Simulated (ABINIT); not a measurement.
# Quasiparticle gap of Te2Mo (P6_3/mmc) in ABINIT

How does a plane-wave GW calculation on Te2Mo (P6_3/mmc) run from the first input to the gap?

Calculated with ABINIT 10.8.3; PBE and many-body steps on it, plane waves.

**The experiments to reproduce.**

- Gap 0.83 ± 0.05 eV: smallest (indirect) gap from electron and hole threshold voltage difference; ionic-liquid gated field-effect transistor; 270 K; film (exfoliated flakes 20-40 nm thick on SiO2/Si) (“Surface transport and band gap structure of exfoliated 2H-MoTe2 crystals”, 2014, arxiv:1407.1219).

- Gap 1.06 eV: direct gap at K (A transition); photoreflectance; 295 K; bulk crystal (commercial Bridgman-grown bulk crystal) (“Photoacoustic and modulated reflectance studies of indirect and direct band gap in van der Waals crystals”, 2017, pmc:5684221).

- Gap 0.88 ± 0.05 eV: indirect optical gap from extrapolated square root of absorption; phonon energy not resolved; optical transmission spectroscopy; 300 K; bulk crystal (exfoliated flakes 32 nm to 20 um thick, from chemical vapour transport crystal) (“Surface transport and band gap structure of exfoliated 2H-MoTe2 crystals”, 2014, arxiv:1407.1219).

- Gap 1.03 eV: direct optical gap (A exciton hot luminescence) from PL; photoluminescence; 300 K; bulk crystal (thick exfoliated flake, about 50 layers or more) (“Direct versus indirect band gap emission and exciton-exciton annihilation in atomically thin molybdenum ditelluride (MoTe2)”, 2016, arxiv:1602.03071).

- Gap 0.94 eV: indirect optical gap from PL (phonon-assisted emission peak); photoluminescence; 300 K; bulk crystal (thick exfoliated flake, about 50 layers or more) (“Direct versus indirect band gap emission and exciton-exciton annihilation in atomically thin molybdenum ditelluride (MoTe2)”, 2016, arxiv:1602.03071).

This is a selection; 1 further report is not listed.

## Step 1: The structure

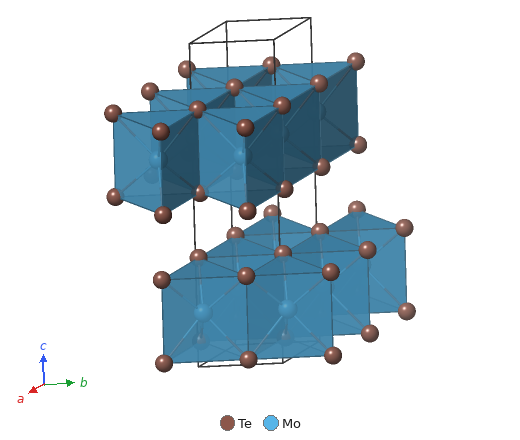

Start, viewed slightly off an axis; tellurium brown, molybdenum blue. 3×2×1 cells are drawn. Some periodic images of atoms are drawn too.

The cell and positions come from the Crystallography Open Database and are kept as given unless a step says otherwise. Spin-orbit coupling is left out unless a step names it.

## Step 2: Ground state

This step: ABINIT 10.8.3; DFT, PBE, plane waves, norm-conserving pseudopotentials.

The ground-state density comes first.

The input, run.abi:

```
acell 3*1.0 Angstrom
rprim 
  3.518200000003 -0.000000000001 0.000000000000
  -1.759100000001 3.046850575598 0.000000000000
  0.000000000000 0.000000000000 13.973600000000
ntypat 2
znucl 52 42
natom 6
typat 1 1 1 1 2 2
xred 
  0.333333333333 0.666666666667 0.621000000000
  0.666666666667 0.333333333333 0.121000000000
  0.333333333333 0.666666666667 0.879000000000
  0.666666666667 0.333333333333 0.379000000000
  0.333333333333 0.666666666667 0.250000000000
  0.666666666667 0.333333333333 0.750000000000
pp_dirpath "pseudos"
pseudos "Te.upf, Mo.upf"
ecut 39
ngkpt 6 6 1
nshiftk 1
shiftk 0 0 0
kptopt 1
chksymbreak 0
nband 69
occopt 1
tolvrs 1e-08
nstep 60
prtwf 0
optforces 0
optstress 0
indata_prefix "in"
outdata_prefix "out"
tmpdata_prefix "tmp"
```

Command:

```bash
$ OMP_NUM_THREADS=1 mpirun -n 4 abinit run.abi > log
```

Numbers of over 12 decimals in the logs are rounded to 6 here.

Log:

```text
.Version 10.8.3 of ABINIT. v10.8.2 released Aug 2026.

 Symmetries : space group P6_3/m m c (#194); Bravais hP (primitive hexag.)
================================================================================
 Values of the parameters that define the memory need of the present run
     intxc =       0    ionmov =       0      iscf =       7    lmnmax =       8
     lnmax =       8     mgfft =     150  mpssoang =       4    mqgrid =    7424
     natom =       6  nloc_mem =       1    nspden =       1   nspinor =       1
    nsppol =       1      nsym =      24    n1xccc =    2501    ntypat =       2
    occopt =       1   xclevel =       2
-    mband =          69        mffmem =           1         mkmem =           2
       mpw =       11774          nfft =      240000          nkpt =           7
================================================================================
  Rough estimation (10% accuracy) of disk space for files :
================================================================================

--------------------------------------------------------------------------------
------------- Echo of variables that govern the present computation ------------
--------------------------------------------------------------------------------
 -outvars: echo values of preprocessed input variables --------
            acell      1.8897261259E+00  1.8897261259E+00  1.8897261259E+00 Bohr

      chksymbreak           0
             ecut      3.90000000E+01 Hartree
-          fftalg         312

              ixc     -101130
              kpt      0.00000000E+00  0.00000000E+00  0.00000000E+00
                       1.66666667E-01  0.00000000E+00  0.00000000E+00
                       3.33333333E-01  0.00000000E+00  0.00000000E+00
                       5.00000000E-01  0.00000000E+00  0.00000000E+00
                       1.66666667E-01  1.66666667E-01  0.00000000E+00
                       3.33333333E-01  1.66666667E-01  0.00000000E+00
                       3.33333333E-01  3.33333333E-01  0.00000000E+00
         kptrlatt        6    0    0      0    6    0      0    0    1
          kptrlen      2.64062770E+01
P           mkmem           2
            natom           6
            nband          69
            ngfft          40      40     150
             nkpt           7
            nstep          60
             nsym          24
           ntypat           2
              occ      2.000000  2.000000  2.000000  2.000000  2.000000  2.000000
                       2.000000  2.000000  2.000000  2.000000  2.000000  2.000000
                       2.000000  2.000000  2.000000  2.000000  2.000000  2.000000
                       2.000000  2.000000  2.000000  2.000000  2.000000  2.000000
                       2.000000  2.000000  2.000000  2.000000  2.000000  2.000000
                       2.000000  2.000000  2.000000  2.000000  2.000000  2.000000
                       2.000000  2.000000  2.000000  2.000000  2.000000  2.000000
                       2.000000  2.000000  2.000000  2.000000  2.000000  2.000000
                       2.000000  2.000000  2.000000  2.000000  2.000000  2.000000
                       2.000000  2.000000  2.000000  2.000000  2.000000  2.000000
                       2.000000  2.000000  0.000000  0.000000  0.000000  0.000000
                       0.000000  0.000000  0.000000
        optforces           0
        optstress           0
            prtwf           0
            rprim      3.5182000000E+00 -1.0000000000E-12  0.0000000000E+00
                      -1.7591000000E+00  3.0468505756E+00  0.0000000000E+00
                       0.0000000000E+00  0.0000000000E+00  1.3973600000E+01
          spgroup         194

           tolvrs      1.00000000E-08

             xred      3.3333333333E-01  6.6666666667E-01  6.2100000000E-01
                       6.6666666667E-01  3.3333333333E-01  1.2100000000E-01
[...]
znucl       52.00000   42.00000

================================================================================

 chkinp: Checking input parameters for consistency.

================================================================================
== DATASET  1 ==================================================================
-   mpi_nproc: 4, omp_nthreads: 1 (-1 if OMP is not activated)

--- !DatasetInfo
iteration_state: {dtset: 1, }
dimensions: {natom: 6, nkpt: 7, mband: 69, nsppol: 1, nspinor: 1, nspden: 1, mpw: 11774, }
cutoff_energies: {ecut:  39.0, pawecutdg:  -1.0, }
electrons: {nelect:   1.24000000E+02, charge:   0.00000000E+00, occopt:   1.00000000E+00, tsmear:   1.00000000E-02, }

 Real(R)+Recip(G) space primitive vectors, cartesian coordinates (Bohr,Bohr^-1):
 R(1)=  6.6484345  0.0000000  0.0000000  G(1)=  0.1504113  0.0868400  0.0000000
 R(2)= -3.3242172  5.7577131  0.0000000  G(2)=  0.0000000  0.1736801  0.0000000
 R(3)=  0.0000000  0.0000000 26.4062770  G(3)=  0.0000000  0.0000000  0.0378698
 Unit cell volume ucvol=  1.0108264E+03 bohr^3
 Angles (23,13,12)=  9.00000000E+01  9.00000000E+01  1.20000000E+02 degrees

 getcut: wavevector=  0.0000  0.0000  0.0000  ngfft=  40  40 150
         ecut(hartree)=     39.000   => boxcut(ratio)=   2.02063

--- Pseudopotential description ------------------------------------------------
- Te Generated using ONCVPSP code by D. R. Hamann
[...]
--- l  ekb(1:nproj) -->
[...]
pspatm: atomic psp has been read  and splines computed

- Mo Generated using ONCVPSP code by D. R. Hamann
- 42.00000  14.00000  171031                  znucl, zion, pspdat
12 -101130 2 -1 1640                          pspcod,pspxc,lmax,lloc,mmax
     nproj     2     2     2     0
  pspatm : epsatm=   15.95693798
         --- l  ekb(1:nproj) -->
[...]
pspatm: atomic psp has been read  and splines computed

   1.82892178E+04                                ecore*ucvol(ha*bohr**3)
--------------------------------------------------------------------------------

_setup2: Arith. and geom. avg. npw (full set) are   11752.417   11752.405

================================================================================

--- !BeginCycle
iteration_state: {dtset: 1, }
solver: {iscf: 7, nstep: 60, nline: 4, wfoptalg: 0, }
tolerances: {tolvrs: 1.00E-08, }

     iter   Etot(hartree)      deltaE(h)  residm     vres2
 ETOT  1  -1259.9414146611    -1.260E+03 7.472E-01 2.161E+03
 ETOT  2  -1259.8940950935     4.732E-02 1.923E-02 4.018E+04
 ETOT  3  -1262.4960175785    -2.602E+00 1.275E-02 1.054E+03
 ETOT  4  -1262.5523025868    -5.629E-02 2.653E-03 5.098E+01
 ETOT  5  -1262.5547136364    -2.411E-03 4.047E-04 8.005E-01
 ETOT  6  -1262.5547850889    -7.145E-05 8.110E-04 2.149E-01
 ETOT  7  -1262.5547846982     3.907E-07 2.200E-04 1.599E-01
 ETOT  8  -1262.5547922402    -7.542E-06 2.013E-04 6.059E-04
 ETOT  9  -1262.5547922565    -1.626E-08 1.022E-04 3.243E-04
 ETOT 10  -1262.5547922690    -1.253E-08 6.778E-05 6.855E-07
 ETOT 11  -1262.5547922691    -8.913E-11 3.945E-05 1.427E-07
 ETOT 12  -1262.5547922691    -6.821E-12 2.535E-05 1.492E-09

 At SCF step   12       vres2   =  1.49E-09 < tolvrs=  1.00E-08 =>converged.

--- !ResultsGS
iteration_state: {dtset: 1, }
comment   : Summary of ground state results
lattice_vectors:
- [  6.6484345,  -0.0000000,   0.0000000, ]
- [ -3.3242172,   5.7577131,   0.0000000, ]
- [  0.0000000,   0.0000000,  26.4062770, ]
lattice_lengths: [   6.64843,    6.64843,   26.40628, ]
lattice_angles: [ 90.000,  90.000, 120.000, ] # degrees, (23, 13, 12)
lattice_volume:   1.0108264E+03
convergence: {deltae: -6.821E-12, res2:  1.492E-09, residm:  2.535E-05, diffor:  0.000E+00, }
etotal    :  -1.26255479E+03
entropy   :   0.00000000E+00
fermie    :   3.64950872E-01
cartesian_stress_tensor: null
pressure_GPa: null
xred      :
- [  3.3333E-01,   6.6667E-01,   6.2100E-01, Te]
- [  6.6667E-01,   3.3333E-01,   1.2100E-01, Te]
- [  3.3333E-01,   6.6667E-01,   8.7900E-01, Te]
- [  6.6667E-01,   3.3333E-01,   3.7900E-01, Te]
- [  3.3333E-01,   6.6667E-01,   2.5000E-01, Mo]
- [  6.6667E-01,   3.3333E-01,   7.5000E-01, Mo]
cartesian_forces: null
force_length_stats: {min: null, max: null, mean: null, }

 Integrated electronic density in atomic spheres:
 ------------------------------------------------
 Atom  Sphere_radius  Integrated_density
[...]
================================================================================

 ----iterations are completed or convergence reached----

 Mean square residual over all n,k,spin=   17.940E-08; max=  25.348E-06
 reduced coordinates (array xred) for    6 atoms
[...]
0.666666666667      0.333333333333      0.121000000000
       0.333333333333      0.666666666667      0.879000000000
       0.666666666667      0.333333333333      0.379000000000
       0.333333333333      0.666666666667      0.250000000000
       0.666666666667      0.333333333333      0.750000000000
 rms dE/dt=  0.0000E+00; max dE/dt=  0.0000E+00; dE/dt below (all hartree)
    1       0.000000000000      0.000000000000      0.000000000000
    2       0.000000000000      0.000000000000      0.000000000000
    3       0.000000000000      0.000000000000      0.000000000000
    4       0.000000000000      0.000000000000      0.000000000000
    5       0.000000000000      0.000000000000      0.000000000000
    6       0.000000000000      0.000000000000      0.000000000000

 cartesian coordinates (angstrom) at end:
    1      3.3e-13     2.031234     8.677606
    2      1.759100     1.015617     1.690806
    3      3.3e-13     2.031234    12.282794
    4      1.759100     1.015617     5.295994
    5      3.3e-13     2.031234     3.493400
    6      1.759100     1.015617    10.480200
 length scales=  1.889726125908  1.889726125908  1.889726125908 bohr
              =  1.000000000000  1.000000000000  1.000000000000 angstroms
 prteigrs : about to open file out_EIG
 Fermi (or HOMO) energy (hartree) =   0.36495   Average Vxc (hartree)=  -0.40661
 Eigenvalues (hartree) for nkpt=   7  k points:
 kpt#   1, nband= 69, wtk=  0.02778, kpt=  0.0000  0.0000  0.0000 (reduced coord)
  -5.49383   -5.49382   -5.49382   -5.49382   -3.65755   -3.65755   -3.65755   -3.65755
  -3.65755   -3.65755   -3.65755   -3.65755   -3.65516   -3.65516   -3.65516   -3.65516
  -1.87049   -1.87049   -0.98423   -0.98423   -0.98402   -0.98402   -0.98367   -0.98367
  -0.98364   -0.98364   -0.98181   -0.98181   -0.98178   -0.98178   -0.98146   -0.98146
  -0.98141   -0.98141   -0.98138   -0.98113   -0.98078   -0.98077   -0.92112   -0.92112
  -0.91553   -0.91553   -0.91553   -0.91553   -0.11413   -0.10224   -0.08278   -0.06418
   0.14853    0.19631    0.25077    0.29785    0.29785    0.29842    0.29842    0.32641
   0.32650    0.32650    0.32780    0.32780    0.35298    0.36495    0.47176    0.47178
   0.47665    0.47674    0.47992    0.47992    0.48929
 prteigrs : prtvol=0 or 1, do not print more k-points.

--- !EnergyTerms
iteration_state     : {dtset: 1, }
comment             : Components of total free energy in Hartree
kinetic             :  4.23425889972339E+02
hartree             :  4.10747064915165E+02
xc                  : -1.65393466005591E+02
Ewald energy        : -6.60611993838795E+02
psp_core            :  1.80933316097207E+01
local_psp           : -1.24891225910004E+03
non_local_psp       : -3.99033598219118E+01
total_energy        : -1.26255479226911E+03
total_energy_eV     : -3.43558661091491E+04
band_energy         : -1.82372114899797E+02

== END DATASET(S) ==============================================================
================================================================================

 -outvars: echo values of variables after computation  --------
           etotal     -1.2625547923E+03
            nband          69
             nkpt           7
          spgroup         194
 [... the other variables as echoed above ...]

 Calculation completed.
```

The job ended after 1.9 min (4 MPI ranks of Arm Neoverse V1, shared host; peak memory 0.57 GiB; 7.8 min of CPU time).

Numbers from this step:

```yaml
total_energy: -34355.8661 eV
gap: 0.8286 eV
k_of_the_valence_top: 0, 0, 0
k_of_the_conduction_bottom: 0.1667, 0.1667, 0
least_direct_gap: 1.039 eV
```

The gap is indirect, with the least direct gap 0.21 eV higher.

[end of part 1 of 3]

[Paths, hosts, dates, memory and timing lines, banners, echoed tables and standing remarks are left out of the program output.]

[Logs are printed without paths, hosts, clocks, repeated set-up lines and the standing remarks that a program may print on its own settings, such as how far it seeks lower states.]

[Runs of the session that timed out or met a known fault of the program may be left out.]

[Hosts, paths, dates, database ids (printed as entryN), source tags and the programs' standing remarks are cut or masked in the printed files.]

[G0W0 gaps are taken among the corrected bands and points alone; a level outside them can change the order at an edge.]

[Where the unnamed code stands beside ABINIT at settings called matched, ABINIT's density can come from a denser mesh and the files from another edition; pairs whose starting gaps differed by over 0.03 eV were left out, so agreement reads better than it is.]
